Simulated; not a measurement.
**CF (quartet): correlated methods under varied settings at distance C1–F2 = 3.500 Å**

Aim: run CF (quartet) at one geometry under a spread of methods and options, and see what each costs and gives.

Method: the settings change from run to run; program: unnamed code, Gaussian basis.

18 further runs of the same task are left out: 14 that didn't finish, 4 set aside as unsound or not needed.

**1. The system**

The geometry derives from a PBE0/def2-TZVP stationary point (not a proven minimum). One bond is set to the value named and the two fragments are kept rigid.

2 atoms, charge 0, spin multiplicity 4.

Atoms are counted from 1 here; the program's logs count them from 0.

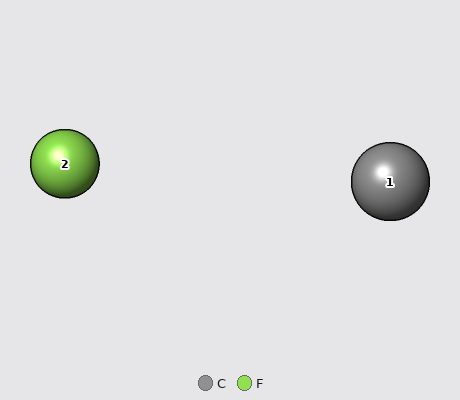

The structure; carbon grey, fluorine green; atoms are numbered from 1 in the order of the file.

**2. MRCISD+Q(5,7)/6-31G**

Input file in.yaml:

```yaml
crystal:
  periodic: [false, false, false]
  atoms:
    - {symbol: C, position_ang: [0.000000, 0.000000, 0.000000]}
    - {symbol: F, position_ang: [0.000000, 0.000000, 3.500000]}
basis:
  gaussian: {orbitals: 6-31G}
magnetization: {spin_polarized: false, initial_magnetization: 3}
hamiltonian: {pseudopotentials: {relativity: none}}
correlation: {method: fic_mrcisd_q, electrons: valence, active_space: {window: {electrons: 5, orbitals: 7}}}
```

Run with:

```console
$ dft run in.yaml --threads 1 --pin off --events-out ev --progress --plain --max-ram 2393MiB
```

What it wrote, cut to the lines that bear on the results:

```text
Functional definition: HF
  name "HF"
  cite "Fock, Z. Phys. 61, 126 (1930) doi:10.1007/BF01340294"
  parent pbe
[...]
202 factors; integrals over basis functions are off by at most 3.9e-4 eV
[...]
mean field -3728.98309237 eV, -137.0376010490 hartree, gradient 3.7e-6 eV, S^2 3.750000; 19 other end points of the search recorded, 0 dependent functions left out
reference -3728.98309237 eV, -137.0376010490 hartree; 9, 6 occupied and 9, 12 virtual orbitals, 202 factors
state -3729.77313959 eV, -137.0666347490 hartree
contracted CI cycle   1: correlation 0.00000000 eV, 0.0000000000 hartree, residual 1.70e1 eV
contracted CI cycle   2: correlation -2.48246917 eV, -0.0912290595 hartree, residual 1.94e0 eV
contracted CI cycle   3: correlation -2.52834627 eV, -0.0929150118 hartree, residual 3.42e-1 eV
contracted CI cycle   4: correlation -2.53009245 eV, -0.0929791825 hartree, residual 5.42e-2 eV
contracted CI cycle   5: correlation -2.53013367 eV, -0.0929806972 hartree, residual 1.21e-2 eV
contracted CI cycle   6: correlation -2.53013673 eV, -0.0929808099 hartree, residual 6.34e-3 eV
contracted CI cycle   7: correlation -2.53013863 eV, -0.0929808797 hartree, residual 6.13e-3 eV
contracted CI cycle   8: correlation -2.53014025 eV, -0.0929809391 hartree, residual 4.23e-3 eV
contracted CI cycle   9: correlation -2.53014061 eV, -0.0929809524 hartree, residual 1.78e-3 eV
contracted CI cycle  10: correlation -2.53014067 eV, -0.0929809546 hartree, residual 8.13e-4 eV
state -3729.77313959 eV, -137.0666347490 hartree; corrected -3732.36595328 eV, -137.1619188944 hartree
state -3729.53999167 eV, -137.0580667208 hartree
contracted CI cycle   1: correlation 0.00000000 eV, 0.0000000000 hartree, residual 1.58e1 eV
contracted CI cycle   2: correlation -2.57493178 eV, -0.0946269974 hartree, residual 3.02e0 eV
contracted CI cycle   3: correlation -2.71013892 eV, -0.0995957684 hartree, residual 7.17e-1 eV
contracted CI cycle   4: correlation -2.71825261 eV, -0.0998939410 hartree, residual 2.22e-1 eV
contracted CI cycle   5: correlation -2.71880449 eV, -0.0999142222 hartree, residual 5.67e-2 eV
contracted CI cycle   6: correlation -2.71883863 eV, -0.0999154769 hartree, residual 1.23e-2 eV
contracted CI cycle   7: correlation -2.71884041 eV, -0.0999155420 hartree, residual 3.69e-3 eV
contracted CI cycle   8: correlation -2.71884077 eV, -0.0999155553 hartree, residual 3.14e-3 eV
contracted CI cycle   9: correlation -2.71884107 eV, -0.0999155664 hartree, residual 2.81e-3 eV
contracted CI cycle  10: correlation -2.71884119 eV, -0.0999155710 hartree, residual 1.44e-3 eV
state -3729.53999167 eV, -137.0580667208 hartree; corrected -3732.37740587 eV, -137.1623397696 hartree
state -3729.53999167 eV, -137.0580667208 hartree; corrected -3732.37740587 eV, -137.1623397696 hartree
the orbitals are reached from a further start. From the first start the search ends at -3729.77272518 eV, -137.0666195197 hartree
WARN: the results are in doubt because another end's mean lies 0.233 eV lower, and its corrected mean 0.011 eV higher
Total energy: -3732.37740587 eV, -137.1623397696 hartree
In doubt: another end's mean lies 0.233 eV lower, and its corrected mean 0.011 eV higher
```

Run time: 5.5 s. Hardware: 1 thread of Arm Neoverse V2, shared host.

From the report: 124 determinants; active occupations 1.99, 1.00, 1.00, 1.00, 0.01, 0.00, 0.00. Mind the lines of doubt at the end of the log.

**3. CASSCF(3,7)/6-31G**

Input file in.yaml:

```yaml
crystal:
  periodic: [false, false, false]
  atoms:
    - {symbol: C, position_ang: [0.000000, 0.000000, 0.000000]}
    - {symbol: F, position_ang: [0.000000, 0.000000, 3.500000]}
basis:
  gaussian: {orbitals: 6-31G}
magnetization: {spin_polarized: false, initial_magnetization: 3}
correlation: {active_space: {window: {electrons: 3, orbitals: 7}}}
accuracy: high
```

The command is unchanged.

What it wrote, cut to the lines that bear on the results:

```text
Functional definition: HF
  name "HF"
  cite "Fock, Z. Phys. 61, 126 (1930) doi:10.1007/BF01340294"
  parent pbe
[...]
320 factors; integrals over basis functions are off by at most 4.9e-9 eV
[...]
mean field -3728.98311305 eV, -137.0376018089 hartree, gradient 5.1e-8 eV, S^2 3.750000; 18 other end points of the search recorded, 0 dependent functions left out
reference -3728.98311305 eV, -137.0376018089 hartree; 9, 6 occupied and 9, 12 virtual orbitals, 320 factors
state -3729.07915597 eV, -137.0411313213 hartree
Total energy: -3729.07915597 eV, -137.0411313213 hartree
```

It took 3.9 s on 1 thread of Arm Neoverse V2, shared host.

From the report: 35 determinants; active occupations 1.00, 1.00, 1.00, 0.00, 0.00, 0.00, 0.00.

**4. CCSD on ROHF/def2-TZVP**

Input file in.yaml:

```yaml
crystal:
  periodic: [false, false, false]
  atoms:
    - {symbol: C, position_ang: [0.000000, 0.000000, 0.000000]}
    - {symbol: F, position_ang: [0.000000, 0.000000, 3.500000]}
basis:
  gaussian: {orbitals: def2-TZVP}
magnetization: {spin_polarized: false, initial_magnetization: 3}
correlation: {method: ccsd, electrons: outside_noble_gas}
output: {forces: true}
```

Same command.

What it wrote, cut to the lines that bear on the results:

```text
Functional definition: HF
  name "HF"
  cite "Fock, Z. Phys. 61, 126 (1930) doi:10.1007/BF01340294"
  parent pbe
[...]
395 factors; integrals over basis functions are off by at most 1.3e-3 eV
[...]
mean field -3730.54342345 eV, -137.0949421587 hartree, gradient 5.8e-6 eV, S^2 3.750000; 22 other end points of the search recorded, 0 dependent functions left out
[...]
determinant -3730.54342345 eV, -137.0949421587 hartree, with singles and doubles -3738.90220488 eV, -137.4021217103 hartree
determinant -3730.53487952 eV, -137.0946281749 hartree, with singles and doubles -3738.89339031 eV, -137.4017977811 hartree
determinant -3730.52707431 eV, -137.0943413387 hartree, with singles and doubles -3738.88744449 eV, -137.4015792763 hartree
determinant -3730.52372085 eV, -137.0942181015 hartree, with singles and doubles -3738.88408880 eV, -137.4014559567 hartree
[...]
determinant -3730.52372085 eV, -137.0942181015 hartree, with singles and doubles -3738.84863966 eV, -137.4001532248 hartree
determinant -3730.52362168 eV, -137.0942144570 hartree, with singles and doubles -3738.84753611 eV, -137.4001126703 hartree
2 core orbitals not correlated: weight in the atoms' cores, before any rotation towards them, 1.000 or more for the frozen orbitals, at most 0.000 for the correlated occupied ones
reference -3730.54342345 eV, -137.0949421587 hartree; 7, 4 occupied and 53, 56 virtual orbitals, 395 factors
second order -7.27109035 eV of doubles, -0.18060417 eV of singles
cycle   1  -8.32348962 eV  change   -1.3e-6 eV  update   1.7e-6
[...]
cycle   4  -8.32349029 eV  change    3.0e-9 eV  update   1.4e-9
[...]
Total energy: -3738.86691375 eV, -137.4008247852 hartree
Atom 0 at     0.000000     0.000000     0.000000 Å, force     0.000000     0.000000     0.012060 eV/Å
Atom 1 at     0.000000     0.000000     3.500000 Å, force    -0.000000    -0.000000    -0.012060 eV/Å
Dipole moment:     0.000000     0.000000     0.009334 e Å
```

It took 23 s on 1 thread of Arm Neoverse V2, shared host; peak memory 0.31 GiB.

From the report: correlation -8.3235 eV; T1 0.015; largest double amplitude 0.11.

**5. MRCISD+Q(relaxed)(7,6)/6-31G**

Input file in.yaml:

```yaml
crystal:
  periodic: [false, false, false]
  atoms:
    - {symbol: C, position_ang: [0.000000, 0.000000, 0.000000]}
    - {symbol: F, position_ang: [0.000000, 0.000000, 3.500000]}
basis:
  gaussian: {orbitals: 6-31G, fitting: {mean_field: def2-universal-jkfit}}
magnetization: {spin_polarized: false, initial_magnetization: 3}
correlation: {method: fic_mrcisd_q_relaxed, electrons: valence, active_space: {window: {electrons: 7, orbitals: 6}}}
```

Launched as before.

What it wrote, cut to the lines that bear on the results:

```text
Functional definition: HF
  name "HF"
  cite "Fock, Z. Phys. 61, 126 (1930) doi:10.1007/BF01340294"
  parent pbe
[...]
152 factors; integrals over basis functions are off by at most 4.1e-3 eV
[...]
mean field -3728.98272156 eV, -137.0375874220 hartree, gradient 2.9e-7 eV, S^2 3.750000; 19 other end points of the search recorded, 0 dependent functions left out
reference -3728.98272156 eV, -137.0375874220 hartree; 9, 6 occupied and 9, 12 virtual orbitals, 152 factors
state -3729.49056369 eV, -137.0562502762 hartree
contracted CI cycle   1: correlation -0.00000000 eV, -0.0000000000 hartree, residual 1.74e1 eV
contracted CI cycle   2: correlation -2.69180760 eV, -0.0989221046 hartree, residual 2.89e0 eV
contracted CI cycle   3: correlation -2.78946079 eV, -0.1025107934 hartree, residual 5.45e-1 eV
contracted CI cycle   4: correlation -2.79312648 eV, -0.1026455050 hartree, residual 1.13e-1 eV
contracted CI cycle   5: correlation -2.79327878 eV, -0.1026511017 hartree, residual 5.10e-2 eV
contracted CI cycle   6: correlation -2.79331283 eV, -0.1026523533 hartree, residual 1.88e-2 eV
contracted CI cycle   7: correlation -2.79331924 eV, -0.1026525888 hartree, residual 8.86e-3 eV
contracted CI cycle   8: correlation -2.79332102 eV, -0.1026526540 hartree, residual 5.62e-3 eV
contracted CI cycle   9: correlation -2.79332188 eV, -0.1026526858 hartree, residual 3.93e-3 eV
contracted CI cycle  10: correlation -2.79332246 eV, -0.1026527071 hartree, residual 4.00e-3 eV
contracted CI cycle  11: correlation -2.79332295 eV, -0.1026527250 hartree, residual 2.94e-3 eV
contracted CI cycle  12: correlation -2.79332307 eV, -0.1026527294 hartree, residual 1.16e-3 eV
state -3729.49056369 eV, -137.0562502762 hartree; corrected -3732.36717755 eV, -137.1619638857 hartree
WARN: 1 active orbitals are nearly empty or full. The corrections depend on them more than the energy does, and are more stable in an active space without them
Total energy: -3732.36717755 eV, -137.1619638857 hartree
```

Wall time 1.2 s (1 thread of Arm Neoverse V2, shared host).

From the report: 27 determinants; active occupations 2.00, 1.95, 1.00, 1.00, 1.00, 0.05. The report marks this result as in doubt.

**6. CASSCF(5,4)/cc-pVDZ**

Input file in.yaml:

```yaml
crystal:
  periodic: [false, false, false]
  atoms:
    - {symbol: C, position_ang: [0.000000, 0.000000, 0.000000]}
    - {symbol: F, position_ang: [0.000000, 0.000000, 3.500000]}
basis:
  gaussian: {orbitals: cc-pVDZ}
magnetization: {spin_polarized: false, initial_magnetization: 3}
correlation: {active_space: {window: {electrons: 5, orbitals: 4}}}
accuracy: high
```

Same command.

What it wrote, cut to the lines that bear on the results:

```text
Functional definition: HF
  name "HF"
  cite "Fock, Z. Phys. 61, 126 (1930) doi:10.1007/BF01340294"
  parent pbe
[...]
446 factors; integrals over basis functions are off by at most 2.6e-9 eV
[...]
mean field -3729.45262503 eV, -137.0548560562 hartree, gradient 2.7e-8 eV, S^2 3.750000; 21 other end points of the search recorded, 0 dependent functions left out
reference -3729.45262503 eV, -137.0548560562 hartree; 9, 6 occupied and 19, 22 virtual orbitals, 446 factors
state -3729.45262503 eV, -137.0548560562 hartree
Total energy: -3729.45262503 eV, -137.0548560562 hartree
```

Run time: 5.5 s. Hardware: 1 thread of Arm Neoverse V2, shared host.

From the report: 4 determinants; active occupations 2.00, 1.00, 1.00, 1.00. With so small a space the active step adds no correlation: the energy is the mean field's.

**7. CCSD on ROHF/def2-TZVP**

Input file in.yaml:

```yaml
crystal:
  periodic: [false, false, false]
  atoms:
    - {symbol: C, position_ang: [0.000000, 0.000000, 0.000000]}
    - {symbol: F, position_ang: [0.000000, 0.000000, 3.500000]}
basis:
  gaussian: {orbitals: def2-TZVP}
magnetization: {spin_polarized: false, initial_magnetization: 3}
correlation: {method: ccsd, electrons: outside_noble_gas}
scf: {lower_state_search: off}
output: {forces: true}
```

Same command.

What it wrote, cut to the lines that bear on the results:

```text
Functional definition: HF
  name "HF"
  cite "Fock, Z. Phys. 61, 126 (1930) doi:10.1007/BF01340294"
  parent pbe
[...]
395 factors; integrals over basis functions are off by at most 1.3e-3 eV
[...]
mean field -3730.54342345 eV, -137.0949421587 hartree, gradient 5.8e-6 eV, S^2 3.750000; 0 other end points of the search recorded, 0 dependent functions left out
2 core orbitals not correlated: weight in the atoms' cores, before any rotation towards them, 1.000 or more for the frozen orbitals, at most 0.000 for the correlated occupied ones
reference -3730.54342345 eV, -137.0949421587 hartree; 7, 4 occupied and 53, 56 virtual orbitals, 395 factors
second order -7.27109035 eV of doubles, -0.18060417 eV of singles
cycle   1  -8.06323281 eV  change   -6.1e-1 eV  update   5.3e-2
[...]
cycle   4  -8.32349029 eV  change    3.0e-9 eV  update   1.6e-9
[...]
Total energy: -3738.86691375 eV, -137.4008247852 hartree
Atom 0 at     0.000000     0.000000     0.000000 Å, force     0.000000     0.000000     0.012060 eV/Å
Atom 1 at     0.000000     0.000000     3.500000 Å, force    -0.000000    -0.000000    -0.012060 eV/Å
Dipole moment:     0.000000     0.000000     0.009334 e Å
Checks for a lower state left out: starts, cluster_reference, orbital_swaps, neighbouring_geometries, increment
```

It took 13 s on 1 thread of Arm Neoverse V2, shared host; peak memory 0.31 GiB.

From the report: correlation -8.3235 eV; T1 0.015; largest double amplitude 0.11.

**8. All runs side by side**

Where basis and cores are those of an earlier FCI/6-31G run (-3732.3840 eV), and the state is the same kind, the miss against it is given. † marks a result that the program doubts.

| level | correlated | functions | energy (eV) | from FCI (meV) | time |
| --- | --- | --- | --- | --- | --- |
| MRCISD+Q(5,7)/6-31G † | valence | 18 | -3732.3774 |  | 5.5 s |
| CASSCF(3,7)/6-31G |  | 18 | -3729.0792 | 3304.8 | 3.9 s |
| CCSD on ROHF/def2-TZVP | outside noble gas | 62 | -3738.8669 |  | 23 s |
| MRCISD+Q(relaxed)(7,6)/6-31G † | valence | 18 | -3732.3672 |  | 1.2 s |
| CASSCF(5,4)/cc-pVDZ |  | 28 | -3729.4526 |  | 5.5 s |
| CCSD on ROHF/def2-TZVP | outside noble gas | 62 | -3738.8669 |  | 13 s |

**9. Outcome**

| quantity | value |
| --- | --- |
| runs | 6 |
| quickest | MRCISD+Q(relaxed)(7,6)/6-31G †, 1.2 s |
| slowest | CCSD on ROHF/def2-TZVP, 23 s |

**Reading.** Total energies in different bases, with other cores or another treatment of relativity can't be set against each other. CCSD on ROHF/def2-TZVP took 19 times as long as MRCISD+Q(relaxed)(7,6)/6-31G †; the jobs differ in more than the method. Hartree-Fock, CASSCF and CASCI lack dynamic correlation by design.
